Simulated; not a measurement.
Single-point calculation of CH3BF2

- system: CH3BF2
- method: RHF-CCSD(T), frozen core/def2-TZVPP

The geometry comes from this level: PBE0-D4/def2-TZVP.

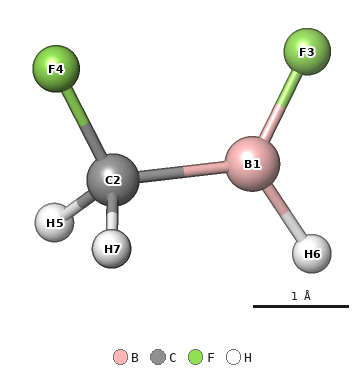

The input geometry (ball-and-stick view, seen at a tilt; atoms are numbered from 1 in the order of the input). Bond lengths as drawn: B–C 1.56 Å, B–F 1.32 Å, B–H 1.20 Å, C–F 1.38 Å and C–H 1.10 Å.

## Input
```yaml
crystal:
  periodic: [false, false, false]
  atoms:
    - {symbol: B, position_ang: [-0.544322, 0.805641, 0.590527]}
    - {symbol: C, position_ang: [0.009377, -0.173383, -0.495697]}
    - {symbol: F, position_ang: [-1.369543, 0.382270, 1.523680]}
    - {symbol: F, position_ang: [-0.439894, -1.474043, -0.377443]}
    - {symbol: H, position_ang: [-0.253697, 0.201930, -1.495698]}
    - {symbol: H, position_ang: [-0.226053, 1.962852, 0.592666]}
    - {symbol: H, position_ang: [1.108880, -0.174716, -0.461684]}
basis:
  gaussian: {orbitals: def2-TZVPP}
correlation: {method: ccsd_t}
```

Run on 2 threads of Arm Neoverse V1, 23 GiB of memory available, shared host.

Launched with:
```bash
dft run in.yaml --threads 2 --pin off --events-out ev --progress --plain --max-ram 4352MiB
```

## The program's output
```
Functional definition: HF
  name "HF"
  cite "Fock, Z. Phys. 61, 126 (1930) doi:10.1007/BF01340294"
  parent pbe
  exchange = exact_x
  correlation = 0
1031 factors; integrals over basis functions are off by at most 1.1e-3 eV
mean field evaluation 1: about -7163.5737 eV, gradient 3.1e1 eV
mean field evaluation 2: about -7163.5759 eV, gradient 3.1e1 eV
mean field evaluation 4: about -7165.6332 eV, gradient 3.3e0 eV
mean field evaluation 8: about -7165.6660 eV, gradient 1.3e-4 eV
mean field evaluation 16: about -7165.6651 eV, gradient 1.6e-1 eV
mean field -7165.66603250 eV, -263.3333696313 hartree, gradient 1.4e-6 eV, S^2 0.000000; 0 other end points of the search recorded, 0 dependent functions left out
4 core orbitals not correlated: weight in the atoms' cores, before any rotation towards them, 1.000 or more for the frozen orbitals, at most 0.000 for the correlated occupied ones
reference -7165.66603250 eV, -263.3333696313 hartree; 12, 12 occupied and 150, 150 virtual orbitals, 1031 factors
second order -20.76923454 eV of doubles, -0.00000000 eV of singles
cycle   1  -20.84100806 eV  change   -7.2e-2 eV  update   9.2e-2
cycle   2  -21.27148141 eV  change   -4.3e-1 eV  update   2.7e-2
cycle   3  -21.37952928 eV  change   -1.1e-1 eV  update   1.4e-2
cycle   4  -21.36647861 eV  change    1.3e-2 eV  update   3.1e-3
cycle   5  -21.36503623 eV  change    1.4e-3 eV  update   1.4e-3
cycle   6  -21.36603666 eV  change   -1.0e-3 eV  update   4.3e-4
cycle   7  -21.36587081 eV  change    1.7e-4 eV  update   1.5e-4
cycle   8  -21.36578431 eV  change    8.7e-5 eV  update   4.2e-5
cycle   9  -21.36579694 eV  change   -1.3e-5 eV  update   1.5e-5
```

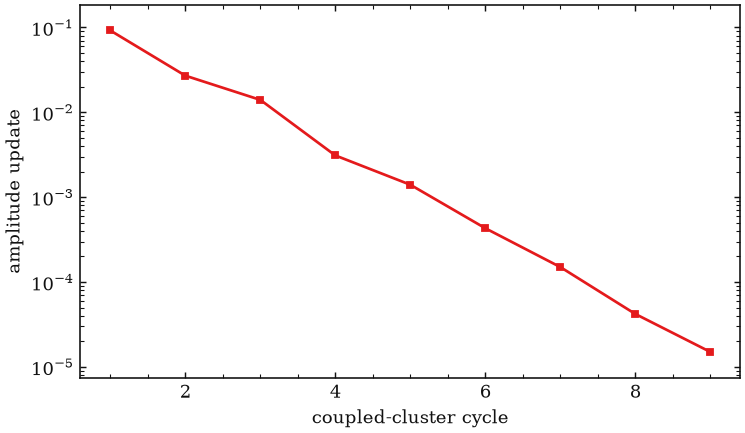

Convergence of the coupled-cluster equations: amplitude update against the coupled-cluster cycle. The residual falls at every step.

```
perturbative correction -0.65908935 eV, -0.0242210870 hartree
Total energy: -7187.69091879 eV, -264.1427692737 hartree
```

## Results in brief

```json
{"quantity": "outcome", "value": "converged"}
{"quantity": "total energy", "value": "−7187.6909 eV"}
{"quantity": "mean-field energy", "value": "−7165.6660 eV"}
{"quantity": "CCSD correlation", "value": "−21.3658 eV"}
{"quantity": "(T) correction", "value": "−0.6591 eV"}
{"quantity": "T1 diagnostic", "value": "0.012"}
{"quantity": "SCF solution under orbital rotations", "value": "stable"}
{"quantity": "wall time", "value": "34 s (CPU time 67 s)"}
{"quantity": "peak memory", "value": "1.5 GiB"}
```
